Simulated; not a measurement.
# How the lattice of TiTe₂ takes up heat

TiTe₂ in the trigonal space group P3̄m1, a = 3.696 Å and c = 6.446 Å. The phonons behind the curve were computed with PBEsol by density-functional perturbation theory on 3 × 3 × 2 wavevectors (a plane-wave cutoff of 420 eV and 15 × 15 × 8 k-points), at the computed lattice constants.

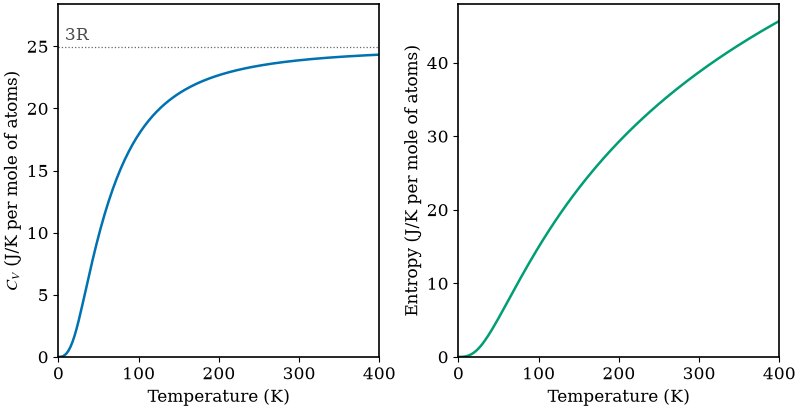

At 300 K the heat capacity is 23.9 J/K per mole of atoms, 96 % of the classical 3R = 24.9. It passes half of the classical value at 62 K. The highest phonon frequency is 290 cm⁻¹, which corresponds to 417 K: far below that temperature the stiffest modes are hardly excited. The vibrational entropy at 300 K is 38.7 J/K per mole of atoms. The calculation is harmonic and at constant volume, so a measured heat capacity at constant pressure lies somewhat higher at high temperature.

Its layers are held together partly by dispersion forces, which PBEsol leaves out, so spacings and soft modes between them are uncertain.

Measured cost: 12 s on 1 × NVIDIA GB200 (shared by up to 2 runs) with 16 threads of Arm Neoverse V2, shared host (DFPT phonons, PBEsol, TiTe2, 3 atoms, k-mesh 15×15×8, cutoff 420 eV, q-mesh 3×3×2).
